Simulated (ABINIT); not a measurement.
# Bands of BP along high-symmetry lines

BP (space group F4̄3m, No. 216), with a = 4.538 Å. The plot shows bands computed with PBE in ABINIT (a plane-wave cutoff of 925 eV). Dots are the computed points. Zero is the top of the valence band.

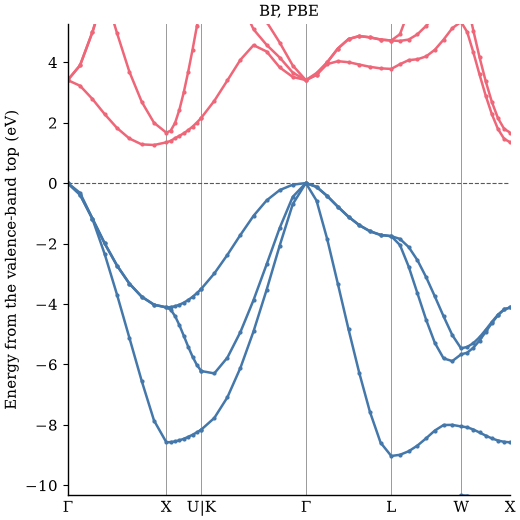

Along this path the valence-band top lies at Γ and the conduction-band bottom between X and Γ (about 12 % of the way from X). That makes an indirect gap of 1.26 eV. Vertical transitions start at 3.41 eV, at Γ. The top valence bands (3 of them) reach down to −9.0 eV. PBE as a rule gives too small a gap, so the measured one is probably larger.

Wall times in the study that this comes from, which may hold more runs than are used here (ABINIT, PBE, BP, 2 atoms, cutoff 34 Ha), all on 4 MPI ranks of Intel Xeon Platinum 8488C (Sapphire Rapids), shared host:

| run | k-mesh | wall time |
| --- | --- | --- |
| SCF | 8×8×8 | 4.1 s |
| bands | – | 5 s |

Each time is that of one step. Some steps read the files of earlier runs, which need not all be listed here.
